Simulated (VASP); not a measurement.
# A vacancy on the Mg site in Mg (Magnesium), part 4 of 4

Aim: the formation energy and local structure of a vacancy on the Mg site in Mg (Magnesium). The start is a cell from a database of measured crystal structures.

VASP 6.6.1; PBE; plane waves and PAW (Mg).

So far. Step 2 (Relaxing the host crystal): The run ended after 6 ionic steps, 0.003 eV below its first step, once forces and stress met EDIFFG = -0.02. Step 3 (The supercell without the defect): The host is treated as a metal, as its relaxation found a gap under 0.3 eV or none, and only the neutral defect is run.

## 4. The defect cell (continued)

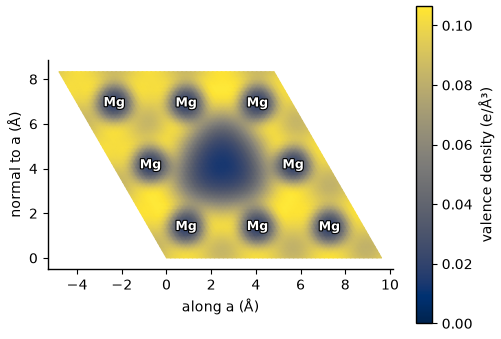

Valence density in the ab plane at fractional z = 0.375, through the centre, with atoms of Mg within 0.45 Å of it. It is the smooth field of the valence electrons, not physical close to the nuclei.

The run ended after 5 ionic steps, 0.012 eV below its first step, once the forces on the free atoms met EDIFFG = -0.03.

The 12 first neighbours (Mg) lie 3.18 Å from the site on average (3.16 to 3.21) in the perfect crystal and 3.16 Å on average after the relaxation (-0.7 %).

## 5. Formation energies

This step: point defect, PBE; plane waves and PAW (VASP 6.6.1).

No new run; the numbers come from the runs before.

This step gave:

```
formation energy of the neutral defect : 0.8961 eV
```

Formation energy:

```
formation energy (eV)  largest move (Å)
               0.8961           0.02781
```

E_f is E(defect cell) less E(perfect cell), corrected for the atoms exchanged with their references.

References, in eV an atom: Mg -1.505 (the host). They were run at the supercell's cutoff and functional, without U, and count each element from its own phase.

## 6. Defect, bad settings

This step: PBE; plane waves and PAW (Mg) (VASP 6.6.1).

As a lesson, the run is repeated with a fault in its input.

The input, INCAR:

```
SYSTEM = Mg
PREC = Normal
ENCUT = 300
EDIFF = 1E-05
NELM = 90
ISMEAR = 1
SIGMA = 0.2
LREAL = Auto
ALGO = Damped
GGA = PE
NBANDS = 60
LORBIT = 11
LWAVE = .FALSE.
LCHARG = .FALSE.
KPAR = 4
LASPH = .TRUE.
ISYM = 0
TIME = 8
```

The input, POSCAR:

```
Mg
1.0
    9.6262608162      0.0000000000      0.0000000000
   -4.8131304081      8.3365864104      0.0000000000
    0.0000000000      0.0000000000     10.2454401418
Mg
35
Direct
    0.2222222200      0.1111111100      0.8750000000
    0.2224622522      0.4427474686      0.3750000000
    0.2219558196      0.4449964369      0.8750000000
    0.2224622522      0.7797147836      0.3750000000
    0.2219558196      0.7769593826      0.8750000000
    0.5536185564      0.1108710778      0.3750000000
    0.5563739574      0.1113775104      0.8750000000
    0.5536185564      0.4427474686      0.3750000000
    0.5563739574      0.4449964369      0.8750000000
    0.5555555600      0.7777777800      0.3750000000
    0.5555555600      0.7777777800      0.8750000000
    0.8905858614      0.1108710778      0.3750000000
    0.8883368931      0.1113775104      0.8750000000
    0.8888888900      0.4444444400      0.3750000000
    0.8888888900      0.4444444400      0.8750000000
    0.8905858614      0.7797147836      0.3750000000
    0.8883368931      0.7769593826      0.8750000000
    0.1123275235      0.2210058065      0.1268571859
    0.1123275235      0.2210058065      0.6231428141
    0.1112828226      0.5556414163      0.1244941913
    0.1112828226      0.5556414163      0.6255058087
    0.1123275235      0.8913217170      0.1268571859
    0.1123275235      0.8913217170      0.6231428141
    0.4420116130      0.2210058065      0.1268571859
    0.4420116130      0.2210058065      0.6231428141
    0.4441071445      0.5548809690      0.1250790485
    0.4441071445      0.5548809690      0.6249209515
    0.4441071445      0.8892261855      0.1250790485
    0.4441071445      0.8892261855      0.6249209515
    0.7776919237      0.2220505074      0.1244941913
    0.7776919237      0.2220505074      0.6255058087
    0.7776919237      0.5556414163      0.1244941913
    0.7776919237      0.5556414163      0.6255058087
    0.7784523710      0.8892261855      0.1250790485
    0.7784523710      0.8892261855      0.6249209515
```

The input, KPOINTS:

```
Automatic mesh
0
Monkhorst-Pack
4 4 4
0 0 0
```

Potentials, in the order of the species: Mg (PBE family, release 64).

Run with:

```sh
$ mpirun -np 4 vasp_std
```

Output:

```text
[... set-up lines as in an earlier step ...]
 entering main loop
       N       E                     dE             d eps       ncg     rms           ort
DAV:   1     0.165018925542E+03    0.16502E+03   -0.15110E+04  5760   0.589E+02
DAV:   2    -0.345794815546E+01   -0.16848E+03   -0.15892E+03  5760   0.128E+02
DAV:   3    -0.354690386130E+02   -0.32011E+02   -0.29619E+02  5760   0.454E+01
DAV:   4    -0.453695713371E+02   -0.99005E+01   -0.93240E+01  5760   0.272E+01
[...]
DMP:  29     0.124131585454E+05    0.96678E+04   -0.37769E+06  5760   0.471E+05  -0.446E+03
DMP:  30     0.286105587004E+04   -0.95521E+04   -0.81589E+05  5760   0.976E+04  -0.132E+04
DMP:  31     0.128972509969E+05    0.10036E+05   -0.36101E+06  5760   0.450E+05  -0.474E+03
 hard stop encountered!  aborting job ...
 -----------------------------------------------------------------------------
|                                                                             |
|           W    W    AA    RRRRR   N    N  II  N    N   GGGG   !!!           |
|           W    W   A  A   R    R  NN   N  II  NN   N  G    G  !!!           |
|           W    W  A    A  R    R  N N  N  II  N N  N  G       !!!           |
|           W WW W  AAAAAA  RRRRR   N  N N  II  N  N N  G  GGG   !            |
|           WW  WW  A    A  R   R   N   NN  II  N   NN  G    G                |
|           W    W  A    A  R    R  N    N  II  N    N   GGGG   !!!           |
|                                                                             |
|     The electronic self-consistency was not achieved in the given           |
|     number of steps (NELM). The forces and other quantities evaluated       |
|     might not be reliable so examine the results carefully. If you find     |
|     spurious results, we suggest increasing NELM, if you were close to      |
|     convergence or switching to a different ALGO or adjusting the           |
|     density mixing parameters otherwise.                                    |
|                                                                             |
 -----------------------------------------------------------------------------

 soft stop encountered!  aborting job ...
   1 F= 0.12897251E+05 E0= 0.12897251E+05  d E =0.000000E+00
 deleting file STOPCAR
```

It took 5.4 min on 4 MPI ranks of Intel Xeon 6975P-C (Granite Rapids), shared host; peak memory 12 GiB.

The run had not converged when it was stopped at its time limit; over its last ten cycles the energy swings between 2469 and 12897 eV. The fault in the input: damping step far too long.

## 7. Outcome

```
formation energy at charge 0 : 0.896 eV
```

A vacancy on the Mg site costs 0.90 eV, with every exchanged atom at the energy of its element. The 12 first neighbours (Mg) lie 3.18 Å from the site on average (3.16 to 3.21) in the perfect crystal and 3.16 Å on average after the relaxation (-0.7 %). With metallic smearing the value can move by tenths of an eV with the k mesh. The supercell of 36 atoms is small, so interactions between images remain.

[Lines on the potential files, build, host, timing and source positions are cut from VASP's logs without a mark.]

[Logs are printed without paths, hosts, clocks, repeated set-up lines and the standing remarks that a program may print on its own settings, such as how far it seeks lower states.]

[Hosts, paths, dates, database ids (printed as entryN), source tags and the programs' standing remarks are cut or masked in the printed files.]

[Runs that stopped without an error message from VASP are left out.]

[In band tables of VASP the shares of atoms and orbitals are scaled to a sum of 1 inside the atoms' spheres.]
